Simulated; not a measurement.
**Run report: GaN, geometry relaxation**

The run: geometry relaxation of GaN (P6₃mc, 12 atoms in the cell). Method and program: DFT r2SCAN, scalar-relativistic, plane waves, PAW, no spin polarisation.

The structure derives from a Materials Project entry. It belongs to a series of runs on one base structure; here: 0 of 6 Ga sites taken by Sb, cell and atoms relaxed. Figures and captions count atoms from 1; the log counts them from 0 in places.

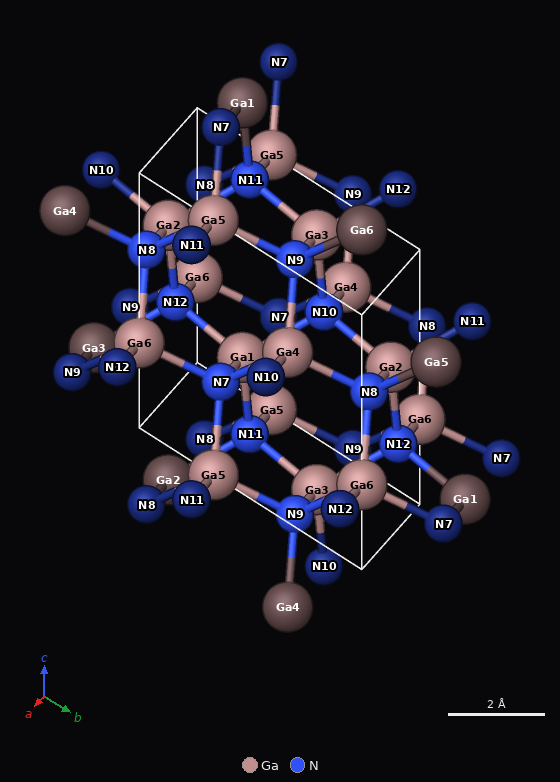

Fig. 1: The starting structure (ball-and-stick view of the cell of the calculation, seen slightly off an axis; neighbours outside the cell are drawn fainter; atoms are numbered from 1 in the order of the input). An atom can appear more than once, as a periodic image. Near neighbours in the periodic cell (some may lie outside the picture): Ga has 4 N at 1.95 Å; N has 4 Ga at 1.95 Å.

Results in brief

- outcome: converged
- space group (tolerance 0.01 Å): P6₃mc (186)
- electrons treated: 108
- free energy: −25058.3234 eV
- Fermi energy: 10.662 eV
- gap on the k-point mesh: 2.35 eV
- pressure: 0.00 GPa
- final volume: 136.45 Å³
- largest force (length of the vector) at the end: 0.001 eV/Å
- final cell: a = 5.184 Å, b = 5.513 Å, c = 5.513 Å, α = 120.00°, β = 90.00°, γ = 90.00°
- hardware: 2 threads of Arm Neoverse V2, 24 GiB of memory available, shared host
- wall time: 53 s (CPU time 1.8 min)
- peak memory: 0.77 GiB

Input
```yaml
crystal:
  lattice:
    - [0.0, 0.0, 5.183582928]
    - [0.0, 5.5132855655, 0.0]
    - [-4.7746453581, -2.7566427828, 0.0]
  atoms:
    - { symbol: Ga, position: [0.4991072757, 0.3333333333, 0.3333333333] }
    - { symbol: Ga, position: [0.4991072757, 1.0, 0.6666666667] }
    - { symbol: Ga, position: [0.4991072757, 0.6666666667, 1.0] }
    - { symbol: Ga, position: [0.9991072757, 0.6666666667, 0.6666666667] }
    - { symbol: Ga, position: [0.9991072757, 0.3333333333, 1.0] }
    - { symbol: Ga, position: [0.9991072757, 1.0, 0.3333333333] }
    - { symbol: "N", position: [0.8758927243, 0.3333333333, 0.3333333333] }
    - { symbol: "N", position: [0.8758927243, 1.0, 0.6666666667] }
    - { symbol: "N", position: [0.8758927243, 0.6666666667, 1.0] }
    - { symbol: "N", position: [0.3758927243, 0.6666666667, 0.6666666667] }
    - { symbol: "N", position: [0.3758927243, 0.3333333333, 1.0] }
    - { symbol: "N", position: [0.3758927243, 1.0, 0.3333333333] }
basis:
  ecutwfc: 500
kpoints:
  mp_grid: { grid: [6, 6, 6] }
hamiltonian:
  xc: r2scan
scf:
  occupations: { method: gaussian, width: 0.02 }
output:
  forces: true
  stress: true
  eigenvalues: true
relax:
  adjacent_minimum: "off"
  f_tol: 0.015
  max_steps: 60
  cell: { stress_tol: 0.15 }
```

Run as:
```bash
dft run input.yaml --threads 2 --pin off --max-ram 5120MiB --backend cpu --events-out ev --progress --plain --runs-dir out
```

Log
```
Engine: dft, aarch64-unknown-linux-gnu
Pseudopotentials: kind: paw
Pseudopotential: Ga, paw, valence charge 13, recommended cutoff 500 eV (meta_gga), Ga.paw
Pseudopotential: N, paw, valence charge 5, recommended cutoff 500 eV (meta_gga), N.paw
Functional definition: r2SCAN
  parameter k0 = 0.174
  parameter k1 = 0.065
  parameter a1 = 4.9479
  exchange = r2scan_x(k0 = k0, k1 = k1, a1 = a1)
  correlation = r2scan_c
Crystal: 12 atoms, lattice volume = 136.453 Å³
Basis set: ecut = 500 eV, 3457 PW (Γ), exchange–correlation on 160×180×180 points (64 copies of the dense FFT grid, shifted against one another)
Bands: 66, of which v1, the nominal top of the filled ones, is band 54 counted from 1 (53 counted from 0)
Symmetry: 36 space group operations
Space group: P63mc (ITA 186), of the structure as read, at distance tolerance 5.1e-5 Å
k-points: 28 of 216 (time reversal used)
Non-local potential: Ga, projectors of the file, l = 0: 2, l = 1: 2, l = 2: 3, l = 3: 1
Non-local potential: N, projectors of the file, l = 0: 2, l = 1: 2, l = 2: 1
PAW form: soft (Blöchl's): semilocal exchange-correlation on the pseudo side does not see the compensation charge
PAW frozen core: Ga, regenerated for the run's functional (the file was generated under x = pbe(κ = 0.804, μ = 0.2195149727645171), c = pbe(β = 0.06672455060314922))
PAW frozen core: N, regenerated for the run's functional (the file was generated under x = pbe(κ = 0.804, μ = 0.2195149727645171), c = pbe(β = 0.06672455060314922))
PAW one-centre angular grid: Ga, 590 points (default); XC on 160 Gauss nodes
PAW one-centre angular grid: N, 302 points (default); XC on 160 Gauss nodes
Initial density: superposition of atomic densities (neutral atoms: chi_scale 0, normalization atom), corrected by the library's trained network
Initial wavefunctions: pseudopotential atomic-orbital guess
Functional: x = r2scan, c = r2scan; τ floored in thin density (d = 2e-4 eV/Å³)
SCF iter   1: F=—  HF=-25058.134919 eV  |F-HF|=—  |Δ(HF+E_count)|=         —  Δρ=1.25e-2  dr2=8.06e-2  dr2_τ=5.74e-1  ethr=1.77e-3  ⟨swp⟩=6.0  Hψ=6578  notcnv=0  defer=10
preconditioner: auto → Resta (q_TF=auto, 2.624 Å⁻¹)  ε∞=4.5  [insulator: Δε(μ)=2.312 eV  Ē_g=17.648 eV  σ=0.020 eV  W_gap=1.00  n_scr=40 (ndim 8)  ℏωp=33.0 eV  f_vac=0.008  D(μ)=0.00/eV (n_scr^D=0)  ε∞_Penn≈4.5]
SCF iter   2: F=—  HF=-25058.324897 eV  |F-HF|=—  |Δ(HF+E_count)|=   1.90e-1  Δρ=5.84e-3  dr2=2.85e-2  dr2_τ=9.73e-4  ethr=7.46e-5  ⟨swp⟩=3.0  Hψ=3988  notcnv=0  defer=162
SCF iter   3: F=—  HF=-25058.323203 eV  |F-HF|=—  |Δ(HF+E_count)|=   1.69e-3  Δρ=3.71e-3  dr2=8.06e-3  dr2_τ=2.58e-4  ethr=2.63e-5  ⟨swp⟩=3.0  Hψ=3248  notcnv=0  defer=162
SCF iter   4: F=—  HF=-25058.323295 eV  |F-HF|=—  |Δ(HF+E_count)|=   9.23e-5  Δρ=5.26e-4  dr2=2.44e-4  dr2_τ=2.61e-5  ethr=7.46e-6  ⟨swp⟩=2.0  Hψ=1860  notcnv=0  defer=162
SCF iter   5: F=—  HF=-25058.323319 eV  |F-HF|=—  |Δ(HF+E_count)|=   2.42e-5  Δρ=1.52e-4  dr2=1.64e-5  dr2_τ=2.23e-6  ethr=2.26e-7  ⟨swp⟩=2.0  Hψ=3198  notcnv=0  defer=162
SCF iter   6: F=—  HF=-25058.323354 eV  |F-HF|=—  |Δ(HF+E_count)|=   3.42e-5  Δρ=6.32e-5  dr2=5.72e-6  dr2_τ=2.84e-7  ethr=1.52e-8  ⟨swp⟩=2.8  Hψ=3183  notcnv=0  defer=162
SCF iter   7: F=-25058.323353 eV  HF=-25058.323353 eV  |F-HF|=6.56e-9  |Δ(HF+E_count)|=   8.91e-7  Δρ=8.46e-6  dr2=8.62e-8  dr2_τ=3.66e-9  ethr=9.26e-11  ⟨swp⟩=8.8  Hψ=8823  notcnv=0
SCF 1 converged in 7 iterations: F = -25058.323353 eV  dr2 = 8.62e-8
  greatest PAW one-centre occupation: 0.995 electrons in one spin orbital (limit 2), on the Ga atom at site 5 (counted from 0), in its partial waves of l = 2
relax step   1: F+E_penalty+E_count = -25058.32335276 eV  Δ(F+E_penalty+E_count) = +0.000e0 eV  max|allowed force component| = 4.936e-4 eV/Å  Δτ_max = 0.0000 Å  P = +0.003 GPa  Ω = 136.453 Å³  (7 SCF iters, dr2 threshold 1.00e-7 eV, accepted)
Initial density: handed on by an earlier stage of this run
Initial wavefunctions: pseudopotential atomic-orbital guess (no wavefunctions were taken with the density)
iter 1 solved again at ethr=2.21e-8 eV; its pass at ethr=3.10e-3 eV (dr2=2.39e-5 eV) is discarded
SCF iter   1: F=—  HF=-25058.323327 eV  |F-HF|=—  |Δ(HF+E_count)|=         —  Δρ=8.40e-6  dr2=8.55e-8  dr2_τ=3.69e-9  ethr=2.21e-8  ⟨swp⟩=3.1  Hψ=11990  notcnv=0
preconditioner: auto → Resta (q_TF=auto, 2.624 Å⁻¹)  ε∞=4.6  [insulator: Δε(μ)=2.351 eV  Ē_g=17.526 eV  σ=0.020 eV  W_gap=1.00  n_scr=40 (ndim 8)  ℏωp=33.0 eV  f_vac=0.010  D(μ)=0.00/eV (n_scr^D=0)  ε∞_Penn≈4.6]
SCF iter   2: F=—  HF=-25058.323353 eV  |F-HF|=—  |Δ(HF+E_count)|=   2.60e-5  Δρ=5.34e-6  dr2=2.71e-8  dr2_τ=6.53e-10  ethr=7.91e-11  ⟨swp⟩=2.0  Hψ=2541  notcnv=0
SCF iter   3: F=—  HF=-25058.323353 eV  |F-HF|=—  |Δ(HF+E_count)|=   9.17e-9  Δρ=1.45e-6  dr2=3.57e-9  dr2_τ=3.28e-10  ethr=2.51e-11  ⟨swp⟩=2.9  Hψ=3659  notcnv=0
SCF iter   4: F=-25058.323353 eV  HF=-25058.323353 eV  |F-HF|=4.00e-11  |Δ(HF+E_count)|=  1.82e-11  Δρ=4.34e-7  dr2=2.41e-10  dr2_τ=1.23e-11  ethr=1.00e-12  ⟨swp⟩=5.1  Hψ=7019  notcnv=0
SCF 2 converged in 4 iterations: F = -25058.323353 eV  dr2 = 2.41e-10
relax step   2: F+E_penalty+E_count = -25058.32335278 eV  Δ(F+E_penalty+E_count) = -2.030e-8 eV  max|allowed force component| = 4.992e-4 eV/Å  Δτ_max = 0.0000 Å  P = +0.003 GPa  Ω = 136.453 Å³  stress off target by 4.12e-3 GPa  SCF on the basis re-selected at this cell (its energy is not comparable with the rows above)  (4 SCF iters)
```

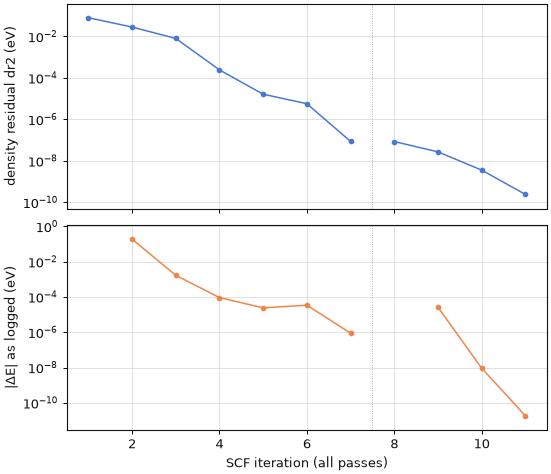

Fig. 2: Convergence of the self-consistent field: density residual dr2 and size of the energy change against the SCF iteration. The dotted lines part the SCF passes of the relaxation: geometry steps, rejected trials and re-solves on a re-selected basis. The passes take 7 and 4 iterations.

```
basis re-selected at this cell: Δ(F+E_penalty+E_count) = -2.030e-8 eV, ΔP = +0.000 GPa vs the last step (what re-selecting the basis moved, of the pressure what is left beyond the Pulay correction that the steps carried, after the strain that the cell walked since its last selection, with what the two solves' SCF thresholds leave and, on support functions, any second-order correction that the steps lacked; it is no measure of the basis error at this ecutwfc). This SCF's stress stands 4.12e-3 GPa from its target on what of the cell is left free (relax.cell.stress_tol is 1.50e-1 GPa) and its largest allowed force component is 4.99e-4 eV/Å (relax.f_tol is 1.50e-2 eV/Å): within both
SCF converged after 4 iterations
Free energy (F): -25058.323353 eV
Harris-Foulkes:  -25058.323353 eV  (|F-HF|=4.00e-11)
Internal energy: -25058.323353 eV  (E = F + TS)
E sigma→0 (E₀):  -25058.323353 eV
Fermi energy:    10.662149 eV
--- Per-component energies (eV) ---
  E_band       = -88.952807
  E_kinetic    = 1483.103111
  E_local      = -11712.064524  (includes V_loc(G=0)·N_el)
  E_nonlocal   = 2858.936922
  E_hartree    = 5405.288618
  E_xc         = -730.647202
  E_vxc        = -861.797245  (∫ρ·V_xc dr)
  E_paw        = -12824.317446  (= ΣΔE_a)
  E_vpaw       = -2714.752881  (= ΣTr[D̂ρ^β])
  E_aug_tail   = -0.000136  (compensation charges beyond the density's cutoff)
  E_vtau       = 47.045437  (kinetic-family band-sum trace: ∫τ·v_τ [+ j·A + Jᵃ·Aᵃ] dr)
  E_ewald      = -9534.526890
  E_core_change = -4.095807  (= ΣΔE_core)
  E_smearing   = -0.000000  (= −TS)
  E_closure    = 0.000000  (closes the sum)
  Σ components = -25058.323353   (vs F -25058.323353, Δ=0.00e0)
--- Forces (eV/Å), atoms counted from 1 ---
  atom   1  Ga    -0.00000000    -0.00000000     0.00050798
  atom   2  Ga    -0.00000000     0.00000000     0.00050798
  atom   3  Ga    -0.00000000     0.00000000     0.00050798
  atom   4  Ga     0.00000000     0.00000000     0.00050798
  atom   5  Ga     0.00000000     0.00000000     0.00050798
  atom   6  Ga     0.00000000    -0.00000000     0.00050798
  atom   7  N     -0.00000000    -0.00000000    -0.00049034
  atom   8  N     -0.00000000    -0.00000000    -0.00049034
  atom   9  N     -0.00000000    -0.00000000    -0.00049034
  atom  10  N      0.00000000     0.00000000    -0.00049034
  atom  11  N      0.00000000     0.00000000    -0.00049034
  atom  12  N      0.00000000     0.00000000    -0.00049034
  max |Σ_I F_I| component: 1.06e-4 eV/Å
--- Stress (GPa, compression-positive) ---
        0.004120       0.000000      -0.000000
       -0.000000       0.004120      -0.000000
       -0.000000      -0.000000       0.001771
  P = ⅓ Tr σ = 0.0033 GPa (0.033 kbar)
--- Band table (eV; the first three rows and the last of 28) ---
  k-point 0: bands = ["-7.3242", "-6.3458", "-6.2022", "-6.2022", "-6.2022", "-6.2022", "-4.4041", "-4.3888", "-4.3888", "-4.3784", "-4.3784", "-4.3216", "-4.3216", "-4.1719", "-4.1719", "-4.1719", "-4.1719", "-4.1475", "-4.1475", "-4.1245", "-4.1245", "-4.1245", "-4.1245", "-4.1091", "-4.1091", "-4.0790", "-4.0790", "-4.0315", "-4.0315", "-4.0118", "-4.0118", "-2.8748", "-2.4696", "-2.4696", "-2.4696", "-2.4696", "2.2942", "4.0677", "4.0677", "4.0677", "4.0677", "4.0728", "4.0728", "6.4390", "6.4390", "6.4390", "6.4390", "6.6831", "6.6831", "8.4192", "8.4192", "9.4507", "9.4866", "9.4866", "11.8376", "14.3212", "15.0921", "15.0921", "18.0379", "18.0379", "18.0379", "18.0379", "18.5536", "18.5536", "19.4576", "20.0866"]
  k-point 1: bands = ["-7.2336", "-6.3200", "-6.2836", "-6.2675", "-6.1659", "-6.1643", "-4.3948", "-4.3752", "-4.3693", "-4.3674", "-4.3573", "-4.3110", "-4.3018", "-4.2347", "-4.2174", "-4.1656", "-4.1531", "-4.1501", "-4.1445", "-4.1374", "-4.1366", "-4.1164", "-4.1162", "-4.1147", "-4.1102", "-4.0613", "-4.0606", "-4.0271", "-4.0270", "-4.0210", "-4.0095", "-2.8757", "-2.8145", "-2.7205", "-2.3658", "-2.2663", "2.4298", "3.4259", "3.7502", "4.0017", "4.2304", "4.7980", "4.9471", "5.6951", "5.9133", "6.9172", "7.0134", "7.1255", "7.1535", "7.7730", "8.1677", "8.7528", "9.3573", "9.3850", "12.5502", "14.8983", "15.3361", "15.3764", "17.2776", "17.3249", "17.5425", "18.1431", "18.2216", "18.5618", "19.2036", "19.3809"]
  k-point 2: bands = ["-6.9930", "-6.4405", "-6.3322", "-6.2589", "-6.1631", "-6.1537", "-4.3603", "-4.3493", "-4.3468", "-4.3393", "-4.2939", "-4.2801", "-4.2797", "-4.2661", "-4.2179", "-4.1967", "-4.1757", "-4.1684", "-4.1530", "-4.1517", "-4.1333", "-4.1209", "-4.1102", "-4.1080", "-4.1037", "-4.0581", "-4.0572", "-4.0333", "-4.0243", "-4.0021", "-3.9963", "-3.4437", "-2.9034", "-2.6496", "-2.4332", "-2.2533", "2.8163", "3.0390", "3.6614", "4.1517", "4.6229", "5.0662", "5.2532", "5.9848", "6.1627", "6.4898", "7.0667", "7.1801", "7.6963", "7.9065", "7.9208", "7.9845", "9.0283", "9.0661", "13.7330", "15.7659", "15.8860", "16.0336", "16.1549", "16.1970", "16.2447", "17.7543", "17.8963", "18.3430", "18.3875", "18.7896"]
  k-point 27: bands = ["-6.3090", "-6.3090", "-6.3090", "-6.3090", "-6.3090", "-6.3090", "-4.3135", "-4.3135", "-4.3135", "-4.3135", "-4.3135", "-4.3135", "-4.2347", "-4.2347", "-4.2347", "-4.2347", "-4.2347", "-4.2347", "-4.1215", "-4.1215", "-4.1215", "-4.1215", "-4.1215", "-4.1215", "-4.0352", "-4.0352", "-4.0352", "-4.0352", "-4.0352", "-4.0352", "-3.2669", "-3.2669", "-3.2669", "-3.2669", "-3.2669", "-3.2669", "3.9041", "3.9041", "3.9041", "3.9041", "3.9041", "3.9041", "7.3484", "7.3484", "7.3484", "7.3484", "7.3484", "7.3484", "7.8075", "7.8075", "7.8075", "7.8075", "7.8075", "7.8075", "14.8823", "14.8823", "14.8823", "14.8823", "14.8823", "14.8823", "17.9744", "17.9744", "17.9744", "17.9744", "17.9744", "17.9744"]
--- Relaxed structure (1 steps of the walk, 1 accepted, 1 SCFs on fresh bases) ---
  F+E_penalty+E_count = -25058.32335278 eV   max|allowed force component| = 4.992e-4 eV/Å   (the final SCF, on the basis selected at the relaxed cell)
  cell:  # Å, volume = 136.4526 Å³
    - [0.0, 0.0, 5.183582928]
    - [-2.886747762931523e-11, 5.513285565534033, 0.0]
    - [-4.774645358056094, -2.7566427827920164, 0.0]
  atoms:
    - { symbol: Ga, position: [0.4991072757000001, 0.3333333333333333, 0.3333333333333333] }
    - { symbol: Ga, position: [0.4991072757000001, 1.0, 0.6666666666666666] }
    - { symbol: Ga, position: [0.4991072757000001, 0.6666666666666666, 1.0] }
    - { symbol: Ga, position: [0.9991072757000001, 0.6666666666666666, 0.6666666666666666] }
    - { symbol: Ga, position: [0.9991072757000001, 0.3333333333333333, 0.9999999999999999] }
    - { symbol: Ga, position: [0.9991072757000001, 1.0, 0.33333333333333337] }
    - { symbol: N, position: [0.8758927243, 0.3333333333333333, 0.3333333333333333] }
    - { symbol: N, position: [0.8758927243, 1.0, 0.6666666666666666] }
    - { symbol: N, position: [0.8758927243, 0.6666666666666666, 1.0] }
    - { symbol: N, position: [0.3758927243, 0.6666666666666666, 0.6666666666666666] }
    - { symbol: N, position: [0.3758927243, 0.3333333333333333, 0.9999999999999999] }
    - { symbol: N, position: [0.3758927243, 1.0, 0.33333333333333337] }
```

Trajectory as extended XYZ (Å, eV, eV/Å), 2 frames, from step=1 to step=2
```
12
Lattice="0.0000 0.0000 5.1836 0.0000 5.5133 0.0000 -4.7746 -2.7566 0.0000" Properties=species:S:1:pos:R:3:forces:R:3 step=1 energy=-25058.32335 pressure_GPa=0.00
Ga   -1.5915    0.9189    2.5872    0.0000   0.0000   0.0005
Ga   -3.1831    3.6755    2.5872    0.0000   0.0000   0.0005
Ga   -4.7746    0.9189    2.5872    0.0000   0.0000   0.0005
Ga   -3.1831    1.8378    5.1790    0.0000   0.0000   0.0005
Ga   -4.7746   -0.9189    5.1790    0.0000   0.0000   0.0005
Ga   -1.5915    4.5944    5.1790    0.0000   0.0000   0.0005
N    -1.5915    0.9189    4.5403    0.0000   0.0000  -0.0005
N    -3.1831    3.6755    4.5403    0.0000   0.0000  -0.0005
N    -4.7746    0.9189    4.5403    0.0000   0.0000  -0.0005
N    -3.1831    1.8378    1.9485    0.0000   0.0000  -0.0005
N    -4.7746   -0.9189    1.9485    0.0000   0.0000  -0.0005
N    -1.5915    4.5944    1.9485    0.0000   0.0000  -0.0005
12
Lattice="0.0000 0.0000 5.1836 0.0000 5.5133 0.0000 -4.7746 -2.7566 0.0000" Properties=species:S:1:pos:R:3:forces:R:3 step=2 energy=-25058.32335 pressure_GPa=0.00
Ga   -1.5915    0.9189    2.5872    0.0000   0.0000   0.0005
Ga   -3.1831    3.6755    2.5872    0.0000   0.0000   0.0005
Ga   -4.7746    0.9189    2.5872    0.0000   0.0000   0.0005
Ga   -3.1831    1.8378    5.1790    0.0000   0.0000   0.0005
Ga   -4.7746   -0.9189    5.1790    0.0000   0.0000   0.0005
Ga   -1.5915    4.5944    5.1790    0.0000   0.0000   0.0005
N    -1.5915    0.9189    4.5403    0.0000   0.0000  -0.0005
N    -3.1831    3.6755    4.5403    0.0000   0.0000  -0.0005
N    -4.7746    0.9189    4.5403    0.0000   0.0000  -0.0005
N    -3.1831    1.8378    1.9485    0.0000   0.0000  -0.0005
N    -4.7746   -0.9189    1.9485    0.0000   0.0000  -0.0005
N    -1.5915    4.5944    1.9485    0.0000   0.0000  -0.0005
```

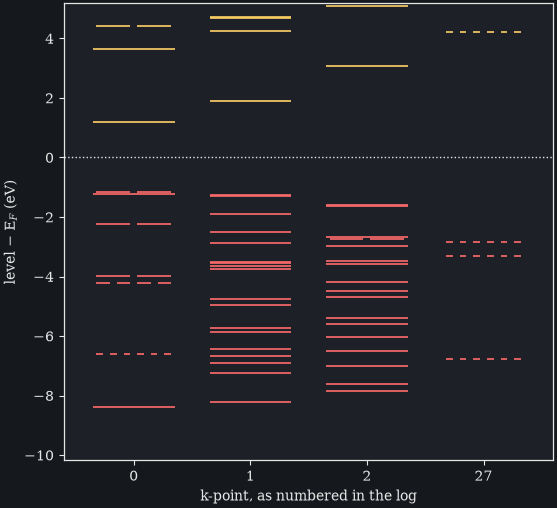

Fig. 3: Kohn–Sham levels near the Fermi level (dotted) at the few k-points that the log prints; levels within 0.02 eV of each other stand side by side. Among these points the highest filled and lowest empty levels are 2.35 eV apart, which is the gap on the mesh.
